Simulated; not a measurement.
**Rb₃Hg: densities and their changes**

Space group Fm-3m. The cell comes from a database of computed structures, not from a measurement.

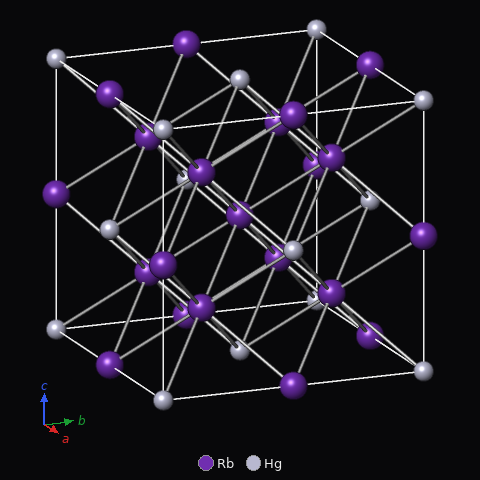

The conventional cell.

The calculation's input:

```
crystal:
  lattice:
    - [0.0, 5.026909, 5.026909]
    - [5.026909, 0.0, 5.026909]
    - [5.026909, 5.026909, 0.0]
  atoms:
    - { symbol: Rb, position: [0.25, 0.25, 0.25] }
    - { symbol: Rb, position: [0.75, 0.75, 0.75] }
    - { symbol: Rb, position: [0.5, 0.5, 0.5] }
    - { symbol: Hg, position: [0.0, 0.0, 0.0] }
basis:
  ecutwfc: 500
  fft_grid_basis: typed
kpoints:
  mp_grid: { grid: [6, 6, 6] }
hamiltonian:
  xc: lda
  pseudopotentials: { kind: paw }
scf:
  occupations: { method: gaussian, width: 0.05 }
output:
  forces: true
  stress: true
  eigenvalues: true
  bader: true
  write_density: true
  volumetric_format: npy
  elf: true
```

Launched as:

```sh
dft run input.yaml --threads 1 --pin off --max-ram 2560MiB --backend cpu --events-out ev --progress --plain --runs-dir out
```

The picture shows the conventional cell (a = 10.05 Å, b = 10.05 Å, c = 10.05 Å, α = 90.00°, β = 90.00°, γ = 90.00°).

All numbers below come from an electronic-structure code, DFT LDA, scalar-relativistic, plane waves, PAW.

Core electrons are frozen (PAW), so the maps are meaningful between the atoms, not at the nuclei.

Part 1: Bonding charge

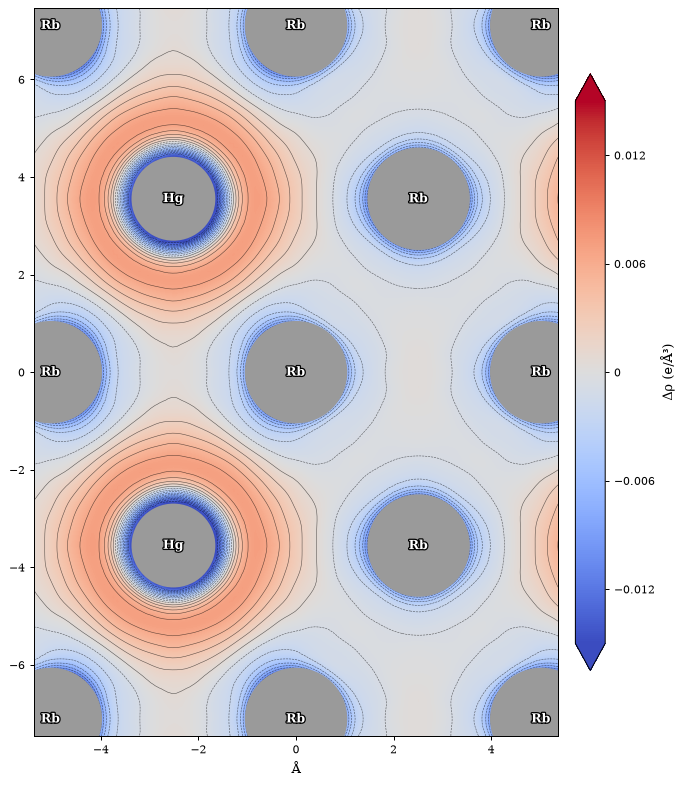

Deformation density (self-consistent density less superposed neutral spherical atoms): a map on the (101) plane of the conventional cell, with grey discs over the atomic cores. Cores are masked to 1.0 Å (Rb) and 0.9 Å (Hg).

Q: What does the deformation density say about the bonding?

A: Over the whole cell, outside the masked cores, the largest gain, 0.007 e/Å³, lies 1.7 Å from a mercury nucleus, and the largest loss lies at the edge of the masked core of Hg. In all about 0.09 e an atom is rearranged against the free atoms.

Part 2: Moving an atom

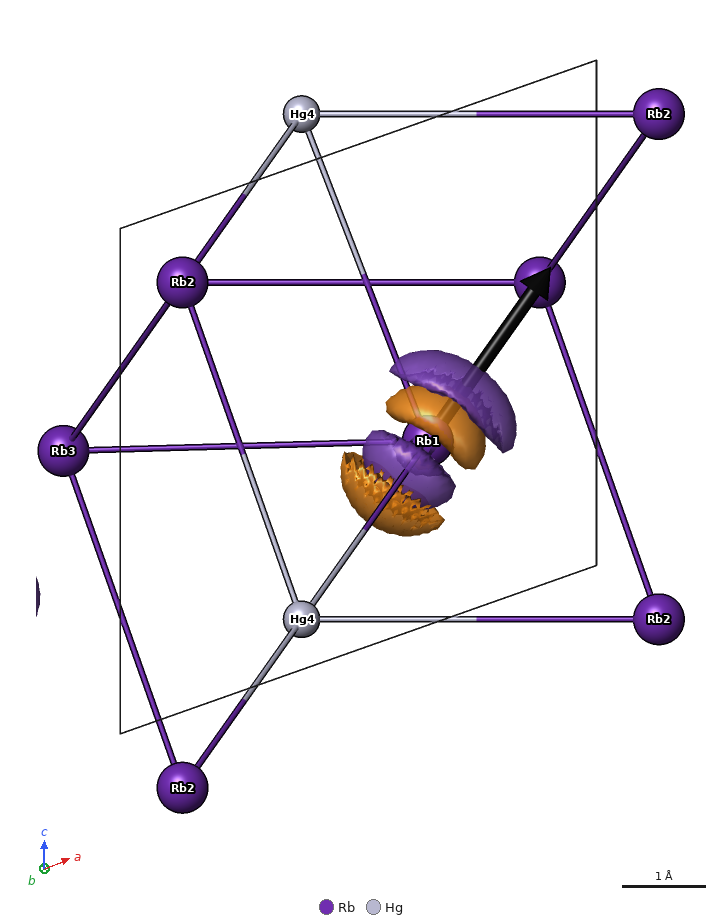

Rb1 was moved by 0.15 Å along [1 −1 1] in the axes of the cell drawn (arrow, not to scale). Change of the density less the rigid motion of the neutral atom's own density: orange surfaces at +0.003 and purple ones at −0.003 e/Å³, in the cell of the calculation (origin moved) seen along the b axis.

Q: Describe the electronic response.

A: About 0.03 e is rearranged in the cell. Outside the cores the largest gain lies at the edge of the masked core of Rb, and the largest loss lies there too, on other sides.

Q: What restoring force does the calculation give for this move?

A: The force on it changes by 0.06 eV/Å along the move, against it: a stiffness of about 0.4 eV/Å² for this sublattice shift.

Part 3: Change of volume

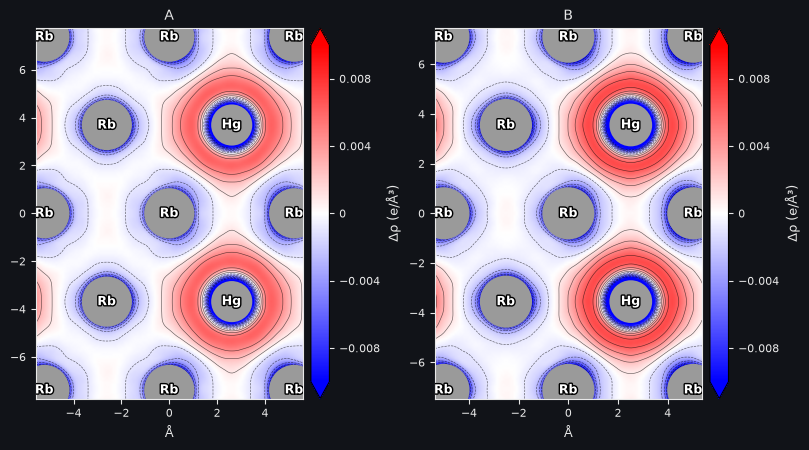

Rb₃Hg: deformation density on the (011) plane of the conventional cell at two volumes, with the same fractional coordinates and one colour scale. Grey discs cover the cores.

Q: Which panel is the larger cell, by how much, and what changes?

A: A is the larger cell: A has 112 % of the volume of B.
- The pressure is −0.8 GPa in B and −0.9 GPa in A.
- The rearranged charge is 0.09 e an atom in B and 0.08 e in A.

Timing: 3 timed runs behind this (inputs of 4 atoms) needed 39 to 83 s of wall time each, on one thread of Arm Neoverse N1. The hosts were shared, so the times are rough. The program was a development build.
